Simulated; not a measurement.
**Charge state +1 of V_O (site 1) in HfO2 (P2_1/c)**

How does the lattice of HfO2 (P2_1/c) respond to V_O (site 1) at charge +1, and which states lie at the filling edge? The model is a cell of 48 host atoms with 1 O taken out.

Method: plane-wave PAW DFT, r2SCAN; relaxation and single points of a defect supercell at fixed charge in a uniform background.

## 1. Set-up

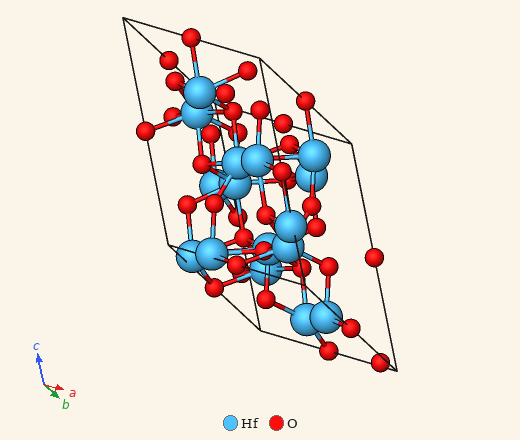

Start, viewed slightly off an axis; hafnium blue, oxygen red. Bonds to atoms that aren't drawn are left out. Some periodic images of atoms are drawn too.

The cell holds 47 atoms: 16 Hf and 31 O. Its edges and angles: a = 9.485 Å, b = 8.494 Å, c = 9.485 Å, α = 110.9°, β = 113.8°, γ = 108.0°. It derives from HfO2 (space group P2_1/c). Nearest the centre at fractional (0.618, 0.463, 0.603): Hf15 at 2.14 Å, Hf10 at 2.16 Å, Hf3 at 2.24 Å, Hf8 at 2.25 Å, O43 at 2.53 Å, O24 at 2.57 Å, O17 at 2.65 Å, O20 at 2.65 Å. The cell carries charge +1.

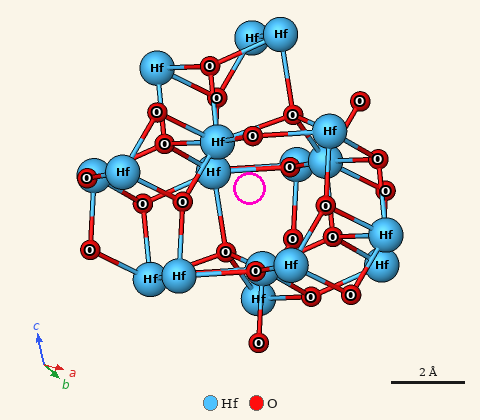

The atoms within 5 Å of the centre. A ring marks the centre wherever it is empty.

The host's dielectric constants go in as inputs: principal values (4.69, 5.07, 5.10) for the electrons alone, principal values (14.94, 18.84, 20.97) with the ions, from a response run on this crystal (DFPT, PBEsol) at that run's own cell.

The cell's shortest repeat is 8.5 Å.

The run is spin-polarised, with the moment locked to 1 μB.

## 2. Relaxing the atoms, r2SCAN

Each atom starts 0.05 Å or so off its site in a random direction. Forces are taken at one point at (¼, ¼, ¼). The cell holds 1 electron fewer than the neutral one, with a uniform background that keeps it neutral on the whole. The electron count is odd, so at least one spin is unpaired; this run locks the moment at 1 μB.

File qp1_M1.relax/input.yaml:

```yaml
crystal:
  lattice:
    - [-5.98994583, 5.18131446, 5.21944673]
    - [4.23950636, -5.18131446, 5.22822711]
    - [5.98994583, 5.18131446, -5.21944673]
  atoms:
    - { symbol: Hf, position: [0.08321707, 0.4922194, 0.86717502] }
    - { symbol: Hf, position: [0.08321707, 0.9922194, 0.36717502] }
    - { symbol: Hf, position: [0.58321707, 0.4922194, 0.36717502] }
    - { symbol: Hf, position: [0.58321707, 0.9922194, 0.86717502] }
    - { symbol: Hf, position: [0.37495562, 0.2577806, 0.84099766] }
    - { symbol: Hf, position: [0.37495562, 0.7577806, 0.34099766] }
    - { symbol: Hf, position: [0.87495562, 0.2577806, 0.34099766] }
    - { symbol: Hf, position: [0.87495562, 0.7577806, 0.84099766] }
    - { symbol: Hf, position: [0.41678293, 0.0077806, 0.13282498] }
    - { symbol: Hf, position: [0.41678293, 0.5077806, 0.63282498] }
    - { symbol: Hf, position: [0.91678293, 0.0077806, 0.63282498] }
    - { symbol: Hf, position: [0.91678293, 0.5077806, 0.13282498] }
    - { symbol: Hf, position: [0.12504438, 0.2422194, 0.15900234] }
    - { symbol: Hf, position: [0.12504438, 0.7422194, 0.65900234] }
    - { symbol: Hf, position: [0.62504438, 0.2422194, 0.65900234] }
    - { symbol: Hf, position: [0.62504438, 0.7422194, 0.15900234] }
    - { symbol: O, position: [0.36039679, 0.2132095, 0.5951843] }
    - { symbol: O, position: [0.36039679, 0.7132095, 0.0951843] }
    - { symbol: O, position: [0.86039679, 0.2132095, 0.0951843] }
    - { symbol: O, position: [0.86039679, 0.7132095, 0.5951843] }
    - { symbol: O, position: [0.3819748, 0.0367905, 0.89718728] }
    - { symbol: O, position: [0.3819748, 0.5367905, 0.39718728] }
    - { symbol: O, position: [0.8819748, 0.0367905, 0.39718728] }
    - { symbol: O, position: [0.8819748, 0.5367905, 0.89718728] }
    - { symbol: O, position: [0.13960321, 0.2867905, 0.4048157] }
    - { symbol: O, position: [0.13960321, 0.7867905, 0.9048157] }
    - { symbol: O, position: [0.63960321, 0.2867905, 0.9048157] }
    - { symbol: O, position: [0.63960321, 0.7867905, 0.4048157] }
    - { symbol: O, position: [0.1180252, 0.4632095, 0.10281272] }
    - { symbol: O, position: [0.1180252, 0.9632095, 0.60281272] }
    - { symbol: O, position: [0.6180252, 0.4632095, 0.60281272] }
    - { symbol: O, position: [0.6180252, 0.9632095, 0.10281272] }
    - { symbol: O, position: [0.33886933, 0.20710291, 0.20170908] }
    - { symbol: O, position: [0.33886933, 0.70710291, 0.70170908] }
    - { symbol: O, position: [0.83886933, 0.20710291, 0.70170908] }
    - { symbol: O, position: [0.83886933, 0.70710291, 0.20170908] }
    - { symbol: O, position: [0.49460617, 0.04289709, 0.38176642] }
    - { symbol: O, position: [0.49460617, 0.54289709, 0.88176642] }
    - { symbol: O, position: [0.99460617, 0.04289709, 0.88176642] }
    - { symbol: O, position: [0.99460617, 0.54289709, 0.38176642] }
    - { symbol: O, position: [0.16113067, 0.29289709, 0.79829092] }
    - { symbol: O, position: [0.16113067, 0.79289709, 0.29829092] }
    - { symbol: O, position: [0.66113067, 0.29289709, 0.29829092] }
    - { symbol: O, position: [0.66113067, 0.79289709, 0.79829092] }
    - { symbol: O, position: [0.00539383, 0.45710291, 0.61823358] }
    - { symbol: O, position: [0.00539383, 0.95710291, 0.11823358] }
    - { symbol: O, position: [0.50539383, 0.45710291, 0.11823358] }
    - { symbol: O, position: [0.50539383, 0.95710291, 0.61823358] }
  supercell: [1, 1, 1]
  defects: [{ vacancy: 30 }]
total_charge: 1
basis:
  ecutwfc: 500
  xc_grid: 2
hamiltonian:
  xc: r2scan
  pseudopotentials: { kind: paw, paw: { folder: soft_1 } }
kpoints:
  mp_grid: { grid: [1, 1, 1], shift: [0.25, 0.25, 0.25] }
magnetization:
  spin_polarized: true
  initial_magnetization: 1
  spin_locking: { lock_magnetization: hard }
scf:
  occupations: { method: fixed }
  max_iter: 80
output:
  forces: true
  charged_corrections:
    epsilon: [[5.04, 0.0, 0.14], [0.0, 5.07, 0.0], [0.14, 0.0, 4.75]]
    static_epsilon: [[20.65, 0.0, 1.35], [0.0, 18.84, 0.0], [1.35, 0.0, 15.26]]
relax:
  f_tol: 0.02
  max_steps: 80
  random_displacement: { amplitude: 0.05, seed: 6015 }
checkpoint:
  write: "../qp1_M1.relax.run"
  compress: false
  write_wavefunctions: true
  write_every: 100000
```

The run is started by

```console
$ dft run input.yaml --threads 4 --pin off --max-ram 15073MiB --backend cpu --events-out ev --progress --plain --runs-dir out
```

Numbers of over 12 decimals in the logs are rounded to 6 here.

The program printed:

```text
[... repeated set-up lines and file paths are left out, and long positions are rounded to six places ...]
Warning: This run holds its total moment fixed (magnetization.spin_locking.lock_magnetization: hard) and mixes its density by anderson or broyden (scf.mixing.algorithm, typed or taken by auto). [...]
Engine: dft, aarch64-unknown-linux-gnu
Pseudopotentials: kind: paw
Pseudopotential: Hf, paw, valence charge 26, recommended cutoff 500 eV (meta_gga), soft_1/Hf.paw
Pseudopotential: O, paw, valence charge 6, recommended cutoff 500 eV (meta_gga), soft_1/O.paw
Functional definition: r2SCAN
  parameter k0 = 0.174
  parameter k1 = 0.065
  parameter a1 = 4.9479
  exchange = r2scan_x(k0 = k0, k1 = k1, a1 = a1)
  correlation = r2scan_c
Crystal: 47 atoms, lattice volume = 553.827 Å³
Basis set: ecut = 500 eV, 14069 PW (Γ), exchange–correlation on 144×128×144 points (8 copies of the dense FFT grid, shifted against one another)
Bands: 362, of which v1, the nominal top of the filled ones, is band 301 counted from 1 (300 counted from 0)
Symmetry: 1 space group operations
k-points: 1
Non-local potential: Hf, projectors of the file, l = 0: 3, l = 1: 2, l = 2: 2, l = 3: 3
Non-local potential: O, projectors of the file, l = 0: 2, l = 1: 2, l = 2: 1
PAW form: soft (Blöchl's): semilocal exchange-correlation on the pseudo side does not see the compensation charge
PAW frozen core: Hf, regenerated for the run's functional (the file was generated under x = pbe(κ = 0.804, μ = 0.219515), c = pbe(β = 0.066725))
PAW frozen core: O, regenerated for the run's functional (the file was generated under x = pbe(κ = 0.804, μ = 0.219515), c = pbe(β = 0.066725))
PAW one-centre angular grid: Hf, 974 points (default); XC on 224 Gauss nodes
PAW one-centre angular grid: O, 302 points (default); XC on 160 Gauss nodes
Initial density: superposition of atomic densities (chi_scale 0.1, normalization cell, long waves kept (reshape's long-wave potential 0.22 eV rms))
Starting moments: Σ|m| = 1 μB on 47 of 47 sites
Initial wavefunctions: pseudopotential atomic-orbital guess
Functional: x = r2scan, c = r2scan; τ floored in thin density (d = 2e-4 eV/Å³)
SCF iter   1: F=—  HF=-269483.891534 eV  |F-HF|=—  |Δ(HF+E_count)|=         —  Δρ=4.87e-2 (↑4.71e-2 ↓4.87e-2)  dr2=4.24e1  dr2_τ=6.16e-1  dr2_m=6.72e-2  M=1.000 μB ∫|m|=1.077 μB  β_m=1.20  ethr=3.10e-3  ⟨swp⟩=5.0  Hψ=1968  notcnv=0  defer=114
preconditioner: auto → Resta (q_TF=auto, 2.766 Å⁻¹)  ε∞=4.5  [insulator: Δε(μ)=1.293 eV  Ē_g=20.156 eV  n_scr=202 (ndim 8)  ℏωp=37.6 eV  f_vac=0.007  ε∞_Penn≈4.5]
spin=Collinear: Resta preconditioning applied to the charge; magnetization (m = ρ↑ − ρ↓) channel mixes plain (no charge-response kernel on spin).
SCF iter   2: F=—  HF=-269478.435196 eV  |F-HF|=—  |Δ(HF+E_count)|=    5.46e0  Δρ=3.23e-2 (↑3.23e-2 ↓3.23e-2)  dr2=1.95e1  dr2_τ=2.32e-1  dr2_m=2.50e-3  M=1.000 μB ∫|m|=1.119 μB  β_m=1.20  ethr=3.10e-3  ⟨swp⟩=2.5  Hψ=1225  notcnv=0  defer=114  κ⁻¹=1.0e0(r=1)
SCF iter   3: F=—  HF=-269476.107700 eV  |F-HF|=—  |Δ(HF+E_count)|=    2.33e0  Δρ=1.41e-2 (↑1.41e-2 ↓1.41e-2)  dr2=4.29e0  dr2_τ=8.31e-2  dr2_m=2.26e-3  M=1.000 μB ∫|m|=1.071 μB  β_m=1.20  ethr=3.10e-3  ⟨swp⟩=2.0  Hψ=1188  notcnv=0  defer=118  κ⁻¹=1.2e-1(r=2)
SCF iter   4: F=—  HF=-269475.615470 eV  |F-HF|=—  |Δ(HF+E_count)|=   4.92e-1  Δρ=5.26e-3 (↑5.21e-3 ↓5.26e-3)  dr2=5.55e-1  dr2_τ=6.54e-3  dr2_m=6.31e-4  M=1.000 μB ∫|m|=1.062 μB  β_m=1.20  ethr=7.14e-4  ⟨swp⟩=3.0  Hψ=1222  notcnv=0  defer=119  κ⁻¹=1.3e-2(r=3)
SCF iter   5: F=—  HF=-269475.788601 eV  |F-HF|=—  |Δ(HF+E_count)|=   1.73e-1  Δρ=3.75e-3 (↑3.75e-3 ↓3.72e-3)  dr2=1.92e-1  dr2_τ=4.53e-3  dr2_m=3.47e-4  M=1.000 μB ∫|m|=1.062 μB  β_m=1.20  ethr=9.23e-5  ⟨swp⟩=2.5  Hψ=1312  notcnv=0  defer=119  κ⁻¹=2.0e-3(r=4)
SCF iter   6: F=—  HF=-269475.848363 eV  |F-HF|=—  |Δ(HF+E_count)|=   5.98e-2  Δρ=1.16e-3 (↑1.13e-3 ↓1.16e-3)  dr2=2.43e-2  dr2_τ=3.70e-4  dr2_m=3.19e-4  M=1.000 μB ∫|m|=1.065 μB  β_m=1.20  ethr=3.20e-5  ⟨swp⟩=3.5  Hψ=1314  notcnv=0  defer=119  κ⁻¹=8.1e-4(r=5)
SCF iter   7: F=—  HF=-269475.832395 eV  |F-HF|=—  |Δ(HF+E_count)|=   1.60e-2  Δρ=5.54e-4 (↑5.54e-4 ↓5.46e-4)  dr2=5.37e-3  dr2_τ=1.17e-4  dr2_m=1.62e-5  M=1.000 μB ∫|m|=1.062 μB  β_m=1.20  ethr=4.04e-6  ⟨swp⟩=3.0  Hψ=945  notcnv=0  defer=119  κ⁻¹=1.5e-4(r=6)
SCF iter   8: F=—  HF=-269475.844294 eV  |F-HF|=—  |Δ(HF+E_count)|=   1.19e-2  Δρ=3.32e-4 (↑3.25e-4 ↓3.32e-4)  dr2=1.48e-3  dr2_τ=4.10e-5  dr2_m=7.79e-6  M=1.000 μB ∫|m|=1.061 μB  β_m=1.20  ethr=8.94e-7  ⟨swp⟩=2.0  Hψ=1272  notcnv=0  defer=119  κ⁻¹=3.1e-5(r=7)
SCF iter   9: F=—  HF=-269475.847612 eV  |F-HF|=—  |Δ(HF+E_count)|=   3.32e-3  Δρ=2.30e-4 (↑2.30e-4 ↓2.22e-4)  dr2=5.97e-4  dr2_τ=1.64e-5  dr2_m=1.17e-6  M=1.000 μB ∫|m|=1.062 μB  β_m=1.20  ethr=2.47e-7  ⟨swp⟩=2.0  Hψ=1215  notcnv=0  defer=119  κ⁻¹=9.7e-6(r=8)
SCF iter  10: F=—  HF=-269475.848176 eV  |F-HF|=—  |Δ(HF+E_count)|=   5.64e-4  Δρ=1.21e-4 (↑1.17e-4 ↓1.21e-4)  dr2=1.63e-4  dr2_τ=2.87e-6  dr2_m=2.11e-7  M=1.000 μB ∫|m|=1.062 μB  β_m=1.20  ethr=9.93e-8  ⟨swp⟩=2.0  Hψ=1212  notcnv=0  defer=119  κ⁻¹=2.3e-6(r=8)
SCF iter  11: F=—  HF=-269475.848188 eV  |F-HF|=—  |Δ(HF+E_count)|=   1.17e-5  Δρ=2.62e-5 (↑2.62e-5 ↓2.57e-5)  dr2=1.01e-5  dr2_τ=2.98e-7  dr2_m=2.14e-7  M=1.000 μB ∫|m|=1.061 μB  β_m=1.20  ethr=2.72e-8  ⟨swp⟩=2.0  Hψ=798  notcnv=0  defer=119  κ⁻¹=3.2e-6(r=8)
SCF iter  12: F=—  HF=-269475.848206 eV  |F-HF|=—  |Δ(HF+E_count)|=   1.76e-5  Δρ=1.78e-5 (↑1.78e-5 ↓1.72e-5)  dr2=3.34e-6  dr2_τ=1.02e-7  dr2_m=1.04e-8  M=1.000 μB ∫|m|=1.062 μB  β_m=1.20  ethr=1.66e-9  ⟨swp⟩=4.0  Hψ=2062  notcnv=0  κ⁻¹=3.6e-6(r=8)
SCF iter  13: F=-269475.848221 eV  HF=-269475.848217 eV  |F-HF|=3.66e-6  |Δ(HF+E_count)|=   1.15e-5  Δρ=9.99e-6 (↑9.65e-6 ↓9.99e-6)  dr2=1.06e-6  dr2_τ=3.19e-8  dr2_m=7.21e-9  M=1.000 μB ∫|m|=1.062 μB  ethr=5.56e-10  ⟨swp⟩=3.0  Hψ=1933  notcnv=0
SCF 1 converged in 13 iterations: F = -269475.848221 eV  dr2 = 1.06e-6
  greatest PAW one-centre occupation: 0.999 electrons in one spin orbital (limit 2), on the Hf atom at site 0 (counted from 0), in its partial waves of l = 3
relax step   1: F+E_penalty+E_count = -269475.84822090 eV  Δ(F+E_penalty+E_count) = +0.000e0 eV  max|allowed force component| = 2.378e0 eV/Å  Δτ_max = 0.0000 Å  (13 SCF iters, dr2 threshold 1.00e-5 eV, accepted)
[... the SCF cycles and remarks between the steps are left out from here to the last step ...]
relax step   2: F+E_penalty+E_count = -269476.62090533 eV  Δ(F+E_penalty+E_count) = -7.727e-1 eV  max|allowed force component| = 1.822e0 eV/Å  Δτ_max = 0.1765 Å  (10 SCF iters, dr2 threshold 1.00e-4 eV, accepted)
[...]
SCF iter   3: F=—  HF=-269477.352029 eV  |F-HF|=—  |Δ(HF+E_count)|=   5.57e-5  Δρ=9.49e-5 (↑9.49e-5 ↓9.49e-5)  dr2=9.93e-5  dr2_τ=1.98e-6  dr2_m=4.42e-8  M=1.000 μB ∫|m|=1.055 μB  β_m=1.20  ethr=7.08e-8  ⟨swp⟩=2.0  Hψ=1180  notcnv=0  defer=115  κ⁻¹=4.1e-2(r=2)
SCF iter   4: F=—  HF=-269477.353096 eV  |F-HF|=—  |Δ(HF+E_count)|=   1.07e-3  Δρ=4.30e-5 (↑4.30e-5 ↓4.29e-5)  dr2=1.90e-5  dr2_τ=3.53e-7  dr2_m=7.30e-9  M=1.000 μB ∫|m|=1.055 μB  β_m=1.20  ethr=1.65e-8  ⟨swp⟩=2.0  Hψ=1186  notcnv=0  defer=115  κ⁻¹=7.7e-4(r=3)
SCF iter   5: F=—  HF=-269477.353102 eV  |F-HF|=—  |Δ(HF+E_count)|=   6.27e-6  Δρ=1.90e-5 (↑1.90e-5 ↓1.90e-5)  dr2=4.85e-6  dr2_τ=7.62e-8  dr2_m=1.14e-8  M=1.000 μB ∫|m|=1.055 μB  β_m=1.20  ethr=3.16e-9  ⟨swp⟩=2.0  Hψ=978  notcnv=0  defer=118  κ⁻¹=2.9e-4(r=4)
SCF iter   6: F=—  HF=-269477.353103 eV  |F-HF|=—  |Δ(HF+E_count)|=   5.02e-7  Δρ=5.46e-6 (↑5.36e-6 ↓5.46e-6)  dr2=5.60e-7  dr2_τ=7.50e-9  dr2_m=3.90e-9  M=1.000 μB ∫|m|=1.055 μB  β_m=1.20  ethr=8.06e-10  ⟨swp⟩=2.0  Hψ=1186  notcnv=0  defer=119  κ⁻¹=1.0e-4(r=5)
SCF iter   7: F=—  HF=-269477.353103 eV  |F-HF|=—  |Δ(HF+E_count)|=   9.85e-8  Δρ=4.19e-6 (↑4.11e-6 ↓4.19e-6)  dr2=1.47e-7  dr2_τ=2.86e-9  dr2_m=8.47e-10  M=1.000 μB ∫|m|=1.055 μB  β_m=1.20  ethr=9.31e-11  ⟨swp⟩=2.0  Hψ=1133  notcnv=0  defer=119  κ⁻¹=1.5e-5(r=6)
SCF iter   8: F=-269477.353103 eV  HF=-269477.353103 eV  |F-HF|=5.62e-8  |Δ(HF+E_count)|=   1.27e-7  Δρ=3.01e-6 (↑3.01e-6 ↓2.98e-6)  dr2=6.81e-8  dr2_τ=1.38e-9  dr2_m=2.12e-10  M=1.000 μB ∫|m|=1.055 μB  ethr=1.66e-11  ⟨swp⟩=4.0  Hψ=2235  notcnv=0
SCF 5 converged in 8 iterations: F = -269477.353103 eV  dr2 = 6.81e-8
relax step   5: F+E_penalty+E_count = -269477.35310291 eV  Δ(F+E_penalty+E_count) = -9.637e-4 eV  max|allowed force component| = 8.481e-3 eV/Å  Δτ_max = 0.0089 Å  (8 SCF iters, accepted)
NSCF: frozen V_eff on 1 k-points
the band table was solved once a step of the walk had ended and its energy, with any forces and stress, was formed, with the checks that follow a solve (2717 applications of the Hamiltonian). They found nothing against the state; [...]
iter 1 solved again at ethr=1.13e-11 eV; its pass at ethr=3.10e-3 eV (dr2=6.81e-8 eV) is discarded
SCF iter   1: F=—  HF=-269477.353103 eV  |F-HF|=—  |Δ(HF+E_count)|=         —  Δρ=3.01e-6 (↑3.01e-6 ↓2.98e-6)  dr2=6.81e-8  dr2_τ=1.38e-9  dr2_m=2.12e-10  M=1.000 μB ∫|m|=1.055 μB  β_m=1.20  ethr=1.13e-11  ⟨swp⟩=2.0  Hψ=2203  notcnv=0
SCF iter   2: F=-269477.353103 eV  HF=-269477.353103 eV  |F-HF|=3.16e-8  |Δ(HF+E_count)|=   2.92e-8  Δρ=2.32e-6 (↑2.32e-6 ↓2.32e-6)  dr2=4.41e-8  dr2_τ=7.65e-10  dr2_m=6.26e-12  M=1.000 μB ∫|m|=1.055 μB  ethr=1.13e-11  ⟨swp⟩=3.0  Hψ=1932  notcnv=0
SCF 6 converged in 2 iterations: F = -269477.353103 eV  dr2 = 4.41e-8
NSCF: frozen V_eff on 1 k-points
the band table was solved once a step of the walk had ended and its energy, with any forces and stress, was formed, with the checks that follow a solve (1976 applications of the Hamiltonian). They found nothing against the state; [...]
SCF converged after 2 iterations
Stability not checked: this state was not tested for a lower state beside it, because the mixer in use, unlike msr1, does not test its closes by its own steps (another_mixer; see scf.mixing.algorithm and scf.lower_state_search)
Magnetization: 1.0000 μB (301.0000 up, 300.0000 down)
Absolute magnetization: 1.0540 μB (∫|ρ↑−ρ↓|, with the PAW one-centre terms)
Spin contamination: 0.0017 ħ² per cell (⟨S²⟩ above its minimum at these occupations)
Per-site moments (μB) at R_I (Å): [(0.000842967, 0.837429), (0.000951384, 0.840372), (0.017073, 0.817228), [... 44 left out ...]
Free energy (F): -269477.353103 eV
Harris-Foulkes:  -269477.353103 eV  (|F-HF|=3.16e-8)
Internal energy: -269477.353103 eV  (E = F + TS)
E sigma→0 (E₀):  -269477.353103 eV
Fermi energy:    14.628329 (↑ 14.628329, ↓ 12.126241) eV
--- Per-component energies (eV) ---
  E_band       = -1243.673534
  E_kinetic    = 11738.556050
  E_local      = -118915.160093  (includes V_loc(G=0)·N_el)
  E_nonlocal   = 2578.917476
  E_hartree    = 56531.619053
  E_xc         = -6232.458635
  E_vxc        = -7653.846892  (∫ρ·V_xc dr)
  E_paw        = -128680.518697  (= ΣΔE_a)
  E_vpaw       = -2478.502994  (= ΣTr[D̂ρ^β])
  E_aug_tail   = 0.009818  (compensation charges beyond the density's cutoff)
  E_vtau       = 423.116271  (kinetic-family band-sum trace: ∫τ·v_τ [+ j·A + Jᵃ·Aᵃ] dr)
  E_ewald      = -86502.472766
  E_core_change = 4.154691  (= ΣΔE_core)
  E_smearing   = -0.000000  (= −TS)
  E_closure    = 0.000000  (closes the sum)
  E_deformation_potential = 22.011442  (in the stress; not in F)
  Σ components = -269477.353103   (vs F -269477.353103, Δ=0.00e0)
--- Forces (eV/Å), atoms counted from 1 ---
  atom   1  Hf     0.00554093     0.00015330     0.00186643
  atom   2  Hf     0.00057118     0.00044117    -0.00299108
  atom   3  Hf    -0.00848598    -0.00212978     0.00794833
  [... 4 atoms left out ...]
  atom   8  Hf     0.00051741     0.00282277    -0.00317511
  [... 1 atom left out ...]
  atom  10  Hf     0.00198728    -0.00224837    -0.00115565
  [... 4 atoms left out ...]
  atom  15  Hf     0.00539198    -0.00345215     0.00075109
  [... 1 atom left out ...]
  atom  17  O     -0.00298324    -0.00007014     0.00228059
  [... 2 atoms left out ...]
  atom  20  O      0.00222961     0.00114930    -0.00219927
  [... 1 atom left out ...]
  atom  22  O     -0.00111853     0.00005968    -0.00190504
  [... 1 atom left out ...]
  atom  24  O     -0.00290193    -0.00234909    -0.00120155
  [... 11 atoms left out ...]
  atom  36  O      0.00039697     0.00431958    -0.00062130
  [... 6 atoms left out ...]
  atom  43  O     -0.00011614    -0.00313176     0.00420861
  [... 4 atoms left out ...]
  max |Σ_I F_I| component: 1.04e-3 eV/Å
--- Charged-cell corrections in eV (Makov–Payne, q = +1.000 e, ε = [[20.650, 0.000, 1.350], [0.000, 18.840, 0.000], [1.350, 0.000, 15.260]]) ---
  F (periodic)     = -269477.353103  (uncorrected; the corrections below are reported, never added to it)
  E_corr1          = +0.139415  (monopole, q²α_M/2ε̄L, of the cell on which ε is isotropic)
  F Makov-Payne    = -269477.213688  (F + E_corr1; no measured alignment; for a localised charge, not one spread in a band: unchecked)
  no potential alignment in this run, which stands beside a crystal: run the host's input off dft write-host-input, and read the two finished runs by dft place-levels (neither reads a slab, a wire or a sheet, whose cell leaves a vacuum)
--- Band table (eV) ---
  k-point 0 ↑: bands = ["-49.6055", "-49.5292", "-49.5124", "-49.5086", [... 354 left out ...] "21.5574", "21.5926", "21.7028", "21.7969"]
  k-point 0 ↓: bands = ["-49.6032", "-49.5124", "-49.5079", "-49.5067", [... 354 left out ...] "21.5745", "21.6214", "21.7284", "21.8157"]
--- Relaxed structure (5 steps of the walk, 5 accepted, 0 SCFs on fresh bases) ---
  F+E_penalty+E_count = -269477.35310291 eV   max|allowed force component| = 8.481e-3 eV/Å
  atoms:
    - { symbol: Hf, position: [0.083375, 0.490459, 0.865836] }
    - { symbol: Hf, position: [0.085218, 0.993364, 0.369521] }
    - { symbol: Hf, position: [0.581985, 0.491424, 0.357977] }
    [... 4 atoms left out ...]
    - { symbol: Hf, position: [0.885831, 0.769633, 0.852089] }
    [... 1 atom left out ...]
    - { symbol: Hf, position: [0.411543, 0.509235, 0.634747] }
    [... 4 atoms left out ...]
    - { symbol: Hf, position: [0.624428, 0.231913, 0.660527] }
    [... 1 atom left out ...]
    - { symbol: O, position: [0.367102, 0.217905, 0.595164] }
    [... 2 atoms left out ...]
    - { symbol: O, position: [0.854408, 0.706465, 0.597208] }
    [... 1 atom left out ...]
    - { symbol: O, position: [0.386935, 0.536715, 0.400587] }
    [... 1 atom left out ...]
    - { symbol: O, position: [0.867698, 0.529618, 0.879946] }
    [... 11 atoms left out ...]
    - { symbol: O, position: [0.495569, 0.043722, 0.383904] }
    [... 6 atoms left out ...]
    - { symbol: O, position: [0.659560, 0.781156, 0.790721] }
    [... 4 atoms left out ...]
```

Wall time 4.1 min (4 threads of Arm Neoverse V2, shared host); peak memory 3.3 GiB.

[end of part 1 of 2]

[Logs are printed without paths, hosts, clocks, repeated set-up lines and the standing remarks that a program may print on its own settings, such as how far it seeks lower states.]

[Hosts, paths, dates, database ids (printed as entryN), source tags and the programs' standing remarks are cut or masked in the printed files.]

[A defect's name tells the site on which it was built; relaxed atoms can leave that site.]

[For some hosts the program warned that the k-mesh of the response run may be too coarse for force constants and the static dielectric constant; such warnings are not shown here.]
